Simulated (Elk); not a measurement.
# Bands of CrSe2 in the lowest magnetic state tried

Aim: the bands and densities of states of CrSe2 in the lowest state of several starts.

Main program and level: Elk 11.2.3 (patched build); PBE with U = 3.50 eV on Cr d; all-electron APW+lo, Dirac cores, scalar-relativistic bands.

## Step 1: Starting point

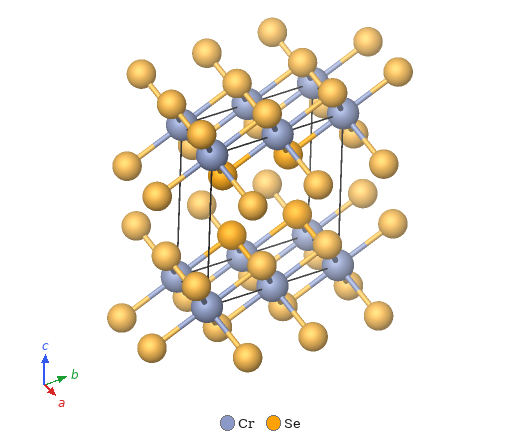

Start, viewed slightly off an axis; chromium light blue, selenium orange. Some periodic images of atoms are drawn too.

Structure file:

```cif
data_structure
_symmetry_space_group_name_H-M 'P-3m1'
_symmetry_Int_Tables_number 164
_cell_length_a 3.5281
_cell_length_b 3.5281
_cell_length_c 5.7730
_cell_angle_alpha 90.000
_cell_angle_beta 90.000
_cell_angle_gamma 120.000
_cell_volume 62.23
loop_
_atom_site_label
_atom_site_type_symbol
_atom_site_symmetry_multiplicity
_atom_site_Wyckoff_symbol
_atom_site_fract_x
_atom_site_fract_y
_atom_site_fract_z
_atom_site_occupancy
Cr1 Cr 1 a 0.00000 0.00000 0.00000 1
Se1 Se 2 d 0.33333 0.66667 0.75285 1
```

The cell comes from a database of computed structures and need not be the stable phase.

## Step 2: Ground-state run

Bands and densities of states are read from a converged potential, so the magnetic state comes first.

This is the lowest of the starts that converged (antiferro q=(0,1/2,0) +-). Its cell is doubled, so bands are folded, the special points are those of the doubled cell and densities of states count per doubled cell.

The last three numbers of an atom's line are a seed field in its sphere. It points against the wanted moment and shrinks by the factor reducebf each loop.

Input file elk.in:

```
tasks
  0

xctype
  20

rgkmax
  7.0

nempty
  8

swidth
  0.001837

reducebf
  0.6

epsengy
  1e-05

maxscl
  100

lmaxi
  3

lmaxo
  10

lmaxapw
  10

spinpol
  .true.

sppath
  './'

avec
  6.66707811846 0.00000000000 0.00000000000
  -6.66707811846 11.54771803905 0.00000000000
  0.00000000000 0.00000000000 10.90943968080

atoms
  2
  'Cr.in'
  2
  0.0000000000 0.0000000000 0.0000000000   0.000000 0.000000 -0.300000
  0.0000000000 0.5000000000 0.0000000000   0.000000 0.000000 0.300000
  'Se.in'
  4
  0.6666666700 0.1666666650 0.7528510100   0.000000 0.000000 0.000000
  0.6666666700 0.6666666650 0.7528510100   0.000000 0.000000 0.000000
  0.3333333300 0.3333333350 0.2471489900   0.000000 0.000000 0.000000
  0.3333333300 0.8333333350 0.2471489900   0.000000 0.000000 0.000000

ngridk
  8 4 4

dft+u
  1 1
  1 2 0.128623 0.000000
```

Started as:

```
$ OMP_NUM_THREADS=4 elk
```

Numbers of over 12 decimals in the logs are rounded to 6 here.

Output:

```text
Warning(init1): few empty states an atom for a second variation :    8.000000000
 they are its basis, with spin, DFT+U, afieldc (12 by default), in Hartree-Fock and RDMFT; 30 and more for pressures

--- INFO.OUT ---
┌─────────────────────────┐
│ Elk code version 11.2.3 │
└─────────────────────────┘

All units are atomic (Hartree, Bohr, etc.)

┌─────────────────────────────────────────────────┐
│ Ground-state run starting from atomic densities │
└─────────────────────────────────────────────────┘

Lattice vectors :
   6.667078118       0.000000000       0.000000000
  -6.667078118       11.54771804       0.000000000
   0.000000000       0.000000000       10.90943968

Species : 1 (Cr)
 parameters loaded from : Cr.in
 name : chromium
 nuclear charge    :   -24.00000000
 electronic charge :    24.00000000
 atomic mass :    94783.09202
 muffin-tin radius :    2.324810923
 number of radial points in muffin-tin :    993
 inner part over the whole radius :   0.9951229075E-02
 number on inner part of muffin-tin    :    699
 approximate nuclear radius :   0.6987106690E-04
 number of mesh points to nuclear radius :    329
 atomic positions (lattice), magnetic fields (Cartesian) :
  1 :   0.00000000  0.00000000  0.00000000    0.00000000  0.00000000 -0.30000000
  2 :   0.00000000  0.50000000  0.00000000    0.00000000  0.00000000  0.30000000

Species : 2 (Se)
 parameters loaded from : Se.in
 name : selenium
 nuclear charge    :   -34.00000000
 electronic charge :    34.00000000
 atomic mass :    143935.2749
 muffin-tin radius :    2.324810923
 number of radial points in muffin-tin :    993
 inner part over the whole radius :   0.9911049340E-02
 number on inner part of muffin-tin    :    702
 approximate nuclear radius :   0.7785908700E-04
 number of mesh points to nuclear radius :    343
 atomic positions (lattice), magnetic fields (Cartesian) :
  1 :  -0.33333333  0.16666666 -0.24714899    0.00000000  0.00000000  0.00000000
  2 :  -0.33333333 -0.33333333 -0.24714899    0.00000000  0.00000000  0.00000000
  3 :   0.33333333  0.33333334  0.24714899    0.00000000  0.00000000  0.00000000
  4 :   0.33333333 -0.16666667  0.24714899    0.00000000  0.00000000  0.00000000

Total number of atoms per unit cell :    6
Total muffin-tin volume :    315.7931986
 ratio of muffin-tin to unit cell volume :   0.3759833488

Spin treatment :
 spin-polarised
 global magnetic field (Cartesian) :    0.000000000       0.000000000       0.000000000
 collinear magnetisation in z-direction

Number of Bravais lattice symmetries :    8
Number of crystal symmetries         :    8
Crystal has inversion symmetry
Real symmetric eigensolver will be used

k-point grid :      8     4     4
k-point offset :    0.000000000       0.000000000       0.000000000
k-point set is reduced with full crystal symmetry group
Total number of k-points :       46

Muffin-tin radius times maximum |G+k| :    7.000000000
 using average radius
Maximum |G+k| for APW functions       :    3.010997553
Maximum (1/2)|G+k|²                   :    4.533053132
Maximum |G| for potential and density :    12.00000000
Constant for pseudocharge density :    7
 order of it for each species :   14  14
 order of it for pair densities of each species (exact exchange by exxq0 0: 18) :   10  10
Radial integration step length :    1

G-vector grid sizes :     27    54    42
Number of G-vectors :    24513

Maximum angular momentum used for
 APW functions            :   10
 outer part of muffin-tin :   10
 inner part of muffin-tin :    3

Number of empty states         :     48
Total number of valence states :    190
Total number of core states    :     92

Third-order local-orbitals added for an l without core states : T
Total number of local-orbitals :    126

Exchange-correlation functional :     20     0     0
 Perdew-Burke-Ernzerhof, Phys. Rev. Lett. 77, 3865 (1996)
 gradient requirement :    1
 generalised gradient approximation (GGA)

DFT+U calculation
 fully localised limit (FLL)
 see Phys. Rev. B 52, R5467 (1995)
 species : 1 (Cr), l = 2, U =   0.12862300, J =   0.00000000

Smearing type :    3
 Fermi-Dirac
Smearing width :   0.1837000000E-02
Effective electronic temperature (K) :    580.0787206

Mixing type :    3
 Broyden mixing, J. Phys. A: Math. Gen. 17, L317 (1984)

Kohn-Sham potential initialised from atomic data

┌──────────────────────────────┐
│ Self-consistent loop started │
└──────────────────────────────┘

┌─────────────────┐
│ Loop number : 1 │
└─────────────────┘

Energies :
 Fermi                       :     0.143300
 sum of occupied eigenvalues :     -6871.1728668131
 electron kinetic            :      12066.192925228
 core electron kinetic       :      11046.850357554
 Coulomb                     :     -23440.808409865
 Coulomb potential           :     -18359.942002341
 nuclear-nuclear             :     -1499.3061727029
 electron-nuclear            :     -25555.865235067
 Hartree                     :      3614.3629979053
 Madelung                    :     -14260.837408694
 xc potential                :     -577.29217134154
 xc effective B-field        :    -0.111773
 external B-field            :      0.000000
 exchange                    :     -439.45208976984
 correlation                 :     -8.843797
 DFT+U                       :     0.133039
 electron entropic           :    -0.20263050629963E-02
 total energy                :     -11822.780358558
 (external B-field energy excluded from total)

Density of states at Fermi energy :    182.9169190
 (states/Hartree/unit cell)

Estimated indirect band gap :   0.1350685471E-02
 from k-point 36 to k-point 36
Estimated direct band gap   :   0.1350685471E-02
 at k-point 36

Charges :
 core                        :    92.00000000
 valence                     :    92.00000000
 interstitial                :    10.80325013
 muffin-tins (core leakage)
  species : 1 (Cr)
   atom 1                    :    21.21929478     ( -0.2216344281E-06)
   atom 2                    :    21.21929478     ( -0.2216344281E-06)
  species : 2 (Se)
   atom 1                    :    32.68954008     (  0.9558202042E-04)
   atom 2                    :    32.68954008     (  0.9558202042E-04)
   atom 3                    :    32.68954008     (  0.9558202042E-04)
   atom 4                    :    32.68954008     (  0.9558202042E-04)
 total in muffin-tins        :    173.1967499
 total calculated charge     :    183.9996137
 total charge                :    184.0000000
 error                       :   0.3862661373E-03

Moments :
 interstitial                :   0.6216387070E-17
 muffin-tins
  species : 1 (Cr)
   atom 1                    :    1.549247588
   atom 2                    :   -1.549247588
  species : 2 (Se)
   atom 1                    :  -0.1013836765E-01
   atom 2                    :   0.1013836765E-01
   atom 3                    :   0.1013836765E-01
   atom 4                    :  -0.1013836765E-01
 total in muffin-tins        :    0.000000000
 total moment                :   0.6216387070E-17

[... earlier loops left out ...]

┌──────────────────┐
│ Loop number : 34 │
└──────────────────┘

Energies :
 Fermi                       :     0.186282
 sum of occupied eigenvalues :     -6852.8609952412
 electron kinetic            :      12079.327408710
 core electron kinetic       :      11045.427090456
 Coulomb                     :     -23452.357521904
 Coulomb potential           :     -18347.073482677
 nuclear-nuclear             :     -1499.3061727029
 electron-nuclear            :     -25592.143078828
 Hartree                     :      3639.0917296271
 Madelung                    :     -14278.820780565
 xc potential                :     -584.75412978447
 xc effective B-field        :    -0.360791
 external B-field            :      0.000000
 exchange                    :     -441.09116712980
 correlation                 :     -8.837224
 DFT+U                       :     0.343804
 electron entropic           :    -0.11062968662143E-02
 total energy                :     -11822.615806327
 (external B-field energy excluded from total)

Density of states at Fermi energy :    104.2617221
 (states/Hartree/unit cell)

Estimated indirect band gap :   0.4543649689E-03
 from k-point 13 to k-point 44
Estimated direct band gap   :   0.4671935188E-02
 at k-point 40

Charges :
 core                        :    92.00000000
 valence                     :    92.00000000
 interstitial                :    9.777646455
 muffin-tins (core leakage)
  species : 1 (Cr)
   atom 1                    :    22.54854766     ( -0.2216375883E-06)
   atom 2                    :    22.54854766     ( -0.2216375883E-06)
  species : 2 (Se)
   atom 1                    :    32.28131456     (  0.9529776855E-04)
   atom 2                    :    32.28131456     (  0.9529776855E-04)
   atom 3                    :    32.28131456     (  0.9529776855E-04)
   atom 4                    :    32.28131456     (  0.9529776855E-04)
 total in muffin-tins        :    174.2223535
 total calculated charge     :    183.9996131
 total charge                :    184.0000000
 error                       :   0.3868534177E-03

Moments :
 interstitial                :  -0.1488273955E-16
 muffin-tins
  species : 1 (Cr)
   atom 1                    :    2.904567791
   atom 2                    :   -2.904567791
  species : 2 (Se)
   atom 1                    :  -0.4389240963E-01
   atom 2                    :   0.4389240963E-01
   atom 3                    :   0.4389240963E-01
   atom 4                    :  -0.4389240963E-01
 total in muffin-tins        :    0.000000000
 total moment                :  -0.1488273955E-16

┌──────────────────────────────┐
│ Self-consistent loop stopped │
└──────────────────────────────┘

Wrote STATE.OUT
```

It took 32 min on 4 threads of AMD EPYC 7R43, shared host; peak memory 0.82 GiB.

Spin moment in the muffin-tin sphere by atom:

```
atom  spin moment in the muffin-tin sphere (μB)
 Cr1                                       2.90
 Cr2                                      -2.90
 Se3                                      -0.04
 Se4                                       0.04
 Se5                                       0.04
 Se6                                      -0.04
```

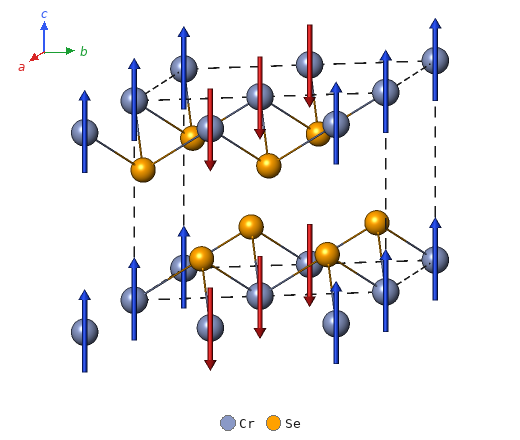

Spin moment in the muffin-tin sphere as arrows, the longest 2.90 μB. Up and down stand for the sign. Arrows give size and sign along the axis of quantisation, drawn up and down the page. The two directions have two colours. Bonds to atoms that aren't drawn are left out. 2×1×1 cells are drawn. Some periodic images of atoms are drawn too.

This step gave:

- density of states at the Fermi level: 3.832 states/eV/cell
- moment between the spheres: 0 μB
- magnetization: 0 μB
- final state: antiferromagnetic

## Step 3: Levels along a path and on the mesh

The potential is kept. Point names follow a standard table for this cell's lattice and can differ from other conventions. The density of states is interpolated from the levels on the mesh (so its value at the Fermi level can differ from the smeared one of the ground-state run), and the bands are solved anew along a path of special points.

Changes to elk.in since step 2:

```diff
@@ -1,3 +1,5 @@
 tasks
-  0
+  10
+  20
+  15
 
@@ -48,4 +50,4 @@
   2
-  0.0000000000 0.0000000000 0.0000000000   0.000000 0.000000 -0.300000
-  0.0000000000 0.5000000000 0.0000000000   0.000000 0.000000 0.300000
+  0.0000000000 0.0000000000 0.0000000000   0.000000 0.000000 -0.000300
+  0.0000000000 0.5000000000 0.0000000000   0.000000 0.000000 0.000300
   'Se.in'
@@ -63 +65,15 @@
   1 2 0.128623 0.000000
+
+wplot
+  300 60 1
+  -0.35000 0.25000
+
+plot1d
+  7 84
+  0.00000000 0.00000000 0.00000000
+  0.50000000 -0.50000000 0.00000000
+  0.50000000 -1.00000000 0.00000000
+  0.00000000 -0.50000000 0.00000000
+  0.00000000 0.00000000 0.00000000
+  0.00000000 -0.50000000 0.50000000
+  0.50000000 -1.00000000 0.50000000
```

Started as:

```
$ OMP_NUM_THREADS=4 elk
```

Output:

```text
┌─────────────────────────────────┐
│ Elk code version 11.2.3 started │
└─────────────────────────────────┘

Info(readinput): the functional depends on the density's gradient
 muffin-tin radial points multiplied by    2.00000
 (not where nrmtscf is given)

┌───────────────────┐
│ Current task : 10 │
└───────────────────┘
Info(checkmt): changed muffin-tin radius of species 1 (Cr) from   2.4000 to   2.3248
Info(checkmt): changed muffin-tin radius of species 2 (Se) from   2.4000 to   2.3248

Info(writedos):
 Total density of states written to TDOS.OUT

 Partial density of states written to PDOS_Sss_Aaaaa.OUT
 for all species and atoms

 Spin-quantisation axis :    0.000000000       0.000000000       1.000000000

 Eigenvalues of a random matrix symmetrised with the site
 symmetries in the Yₗₘ basis written to ELMIREP.OUT for all
 species and atoms. Degenerate eigenvalues correspond to
 irreducible representations of each site symmetry group

 Interstitial density of states written to IDOS.OUT

 Fermi energy is at zero in plots

 DOS units are states/Hartree/unit cell

┌───────────────────┐
│ Current task : 20 │
└───────────────────┘

Info(bandstr):
 Band structure plot written to BAND.OUT

 Fermi energy is at zero in plot

 Vertex location lines written to BANDLINES.OUT

┌───────────────────┐
│ Current task : 15 │
└───────────────────┘

Warning(init1): few empty states an atom for a second variation :    8.000000000
 they are its basis, with spin, DFT+U, afieldc (12 by default), in Hartree-Fock and RDMFT; 30 and more for pressures

Info(writelsj):
 muffin-tin L, S and J expectation values written to LSJ.OUT

┌──────────────────┐
│ Elk code stopped │
└──────────────────┘
```

Run time: 3.1 min. Hardware: 4 threads; peak memory 1.3 GiB; 10 min of CPU time.

The electronic bands at the labelled points (eV, zero at the Fermi level; # counts the bands kept):

```
point  up #12  up #13  up #14  up #15  down #12  down #13  down #14  down #15
    Γ   -0.81    0.90    0.91    1.01     -0.81      0.90      0.91      1.01
    Z   -1.47   -1.27   -1.12    0.00     -1.47     -1.27     -1.12      0.00
    D   -1.24   -1.20   -0.80   -0.71     -1.24     -1.20     -0.80     -0.71
    B   -0.28   -0.02    0.12    0.15     -0.28     -0.02      0.12      0.15
    Γ   -0.81    0.90    0.91    1.01     -0.81      0.90      0.91      1.01
    A   -0.69   -0.31    0.04    0.29     -0.69     -0.31      0.04      0.29
    E   -0.88   -0.82   -0.69   -0.66     -0.88     -0.82     -0.69     -0.66
```

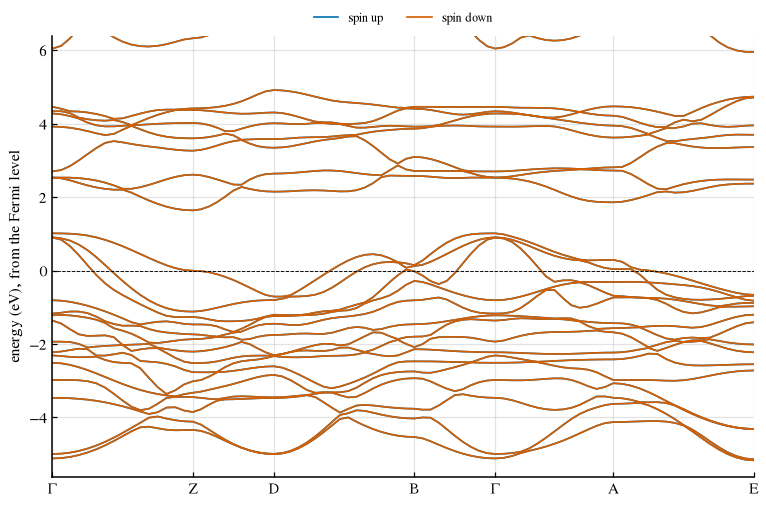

Electronic bands along the path; the two colours are the two spins.

The density of states has structure finer than the step of the table below, so its rows give means over 1 eV, whole bins alone (the curve runs from -9.52 to 6.75 eV). Peaks (eV: height): up = down -2.4: 4.72, -1.5: 5.06, 3.9: 6.56, 4.4: 4.24; Cr1 d up -2.4: 1.63, -1.5: 1.75, 2.2: 1.49, 2.6: 1.68; Cr1 d down 3.5: 2.19, 3.9: 4.60, 4.4: 2.82; Se3 p up -4.2: 0.315, -2.2: 0.402, -1.5: 0.381, -0.9: 0.420; Se3 p down -3.6: 0.274, -2.3: 0.44, -1.5: 0.446, -0.9: 0.427.

Table of density of states by energy, zero at the Fermi level; means over each step; values in states/eV/cell:

```
energy (eV)  up = down  Cr1 d up  Cr1 d down  Se3 p up  Se3 p down
         -6          0         0           0         0           0
         -5      0.815    0.0978     0.00953    0.0823      0.0663
         -4       2.60     0.339      0.0368     0.255       0.236
         -3       2.27     0.678      0.0479     0.174       0.197
         -2       3.94      1.23       0.167     0.315       0.379
         -1       3.48     0.861       0.233     0.339       0.367
          0       1.66     0.280      0.0570     0.238       0.193
          1      0.234    0.0116     0.00339    0.0399      0.0379
          2       1.09     0.526      0.0821    0.0743      0.0375
          3       1.70     0.432       0.567    0.0859      0.0647
          4       3.73    0.0760        2.52    0.0799       0.113
          5      0.472   0.00509       0.321    0.0168      0.0189
          6      0.265   0.00221      0.0105   0.00351     0.00428
```

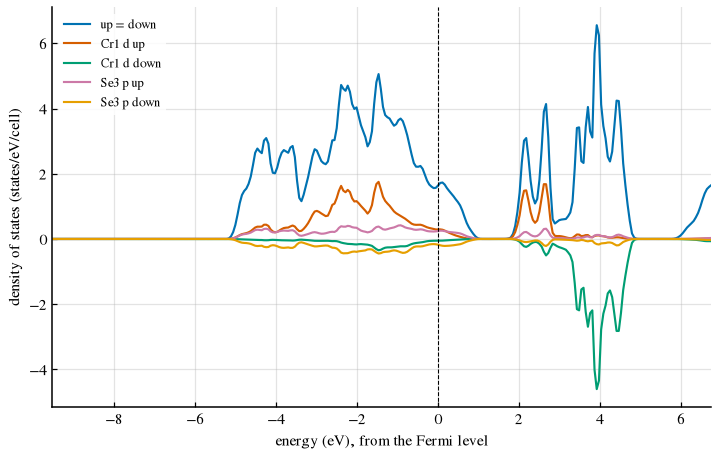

Density of states, plotted against energy. Down spins are drawn negative.

## Step 4: Outcome

| Quantity | Value |
| --- | --- |
| state | antiferromagnetic |
| largest moment | 2.90 μB |

In words: Right at the Fermi level (the table gives means over its steps) the density of states is 1.6 states/eV a cell for spin up and 1.6 for spin down. Within the window shown, the centres of the Cr1 d states of the two spins lie 4.2 eV apart, a rough measure of the splitting of the spins, to which the U adds. The state is the lowest of the starts that converged. These are Kohn–Sham levels without spin–orbit coupling.

[Logs and program files are shortened in this print: banners, set-up blocks, solver, clock and traceback lines can be left out without a mark of their own.]

[Logs are printed without paths, hosts, clocks, repeated set-up lines and the standing remarks that a program may print on its own settings, such as how far it seeks lower states.]

[Hosts, paths, dates, database ids (printed as entryN), source tags and the programs' standing remarks are cut or masked in the printed files.]

[Where a cell is said to come from a database of computed structures, the database is the Materials Project.]
